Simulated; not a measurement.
# Bands of ZnS along high-symmetry lines by LDA, PBEsol and PBE

Wurtzite-2H (ZnS), hexagonal, space group P6₃mc (No. 186), a = 3.811 Å and c = 6.234 Å. The same cell and path were run with LDA, PBEsol and PBE. Each set has its zero at its own valence-band top.

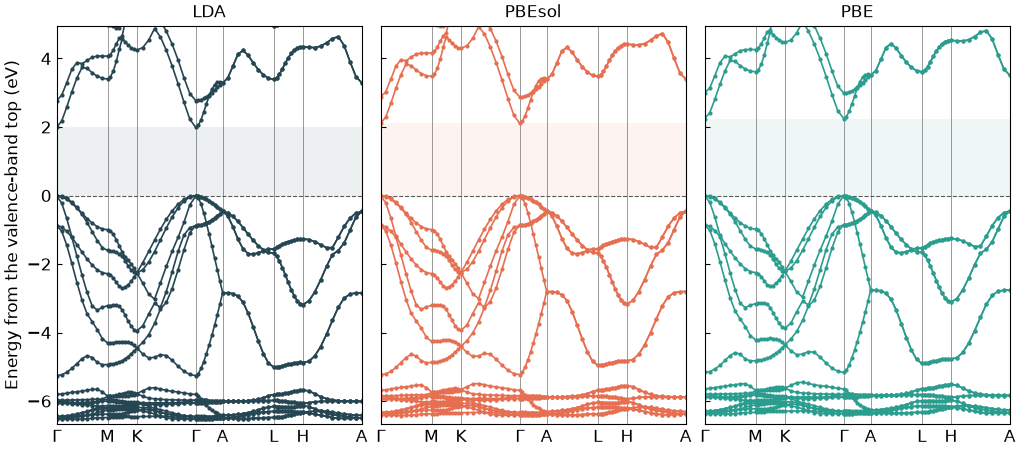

```
functional  gap on the path (eV)  smallest vertical gap (eV)  valence top  conduction bottom
       LDA                  1.99                        1.99            Γ                  Γ
    PBEsol                  2.11                        2.11            Γ                  Γ
       PBE                  2.25                        2.25            Γ                  Γ
```

PBE gives the widest gap on this path, 2.25 eV, and LDA the narrowest, 1.99 eV: 0.26 eV apart. Both band edges stay at the same points.

Values given without a source come from calculations.

Wall times of the underlying runs (SCF, bands and DOS, ZnS, 4 atoms, k-mesh 12×12×4, cutoff 420 eV, dense mesh 12×12×8), all on 2 threads of Arm Neoverse V1, shared host:

| level | wall time |
| --- | --- |
| PBE | 23 s |
| PBEsol | 24 s |
| LDA | 23 s |
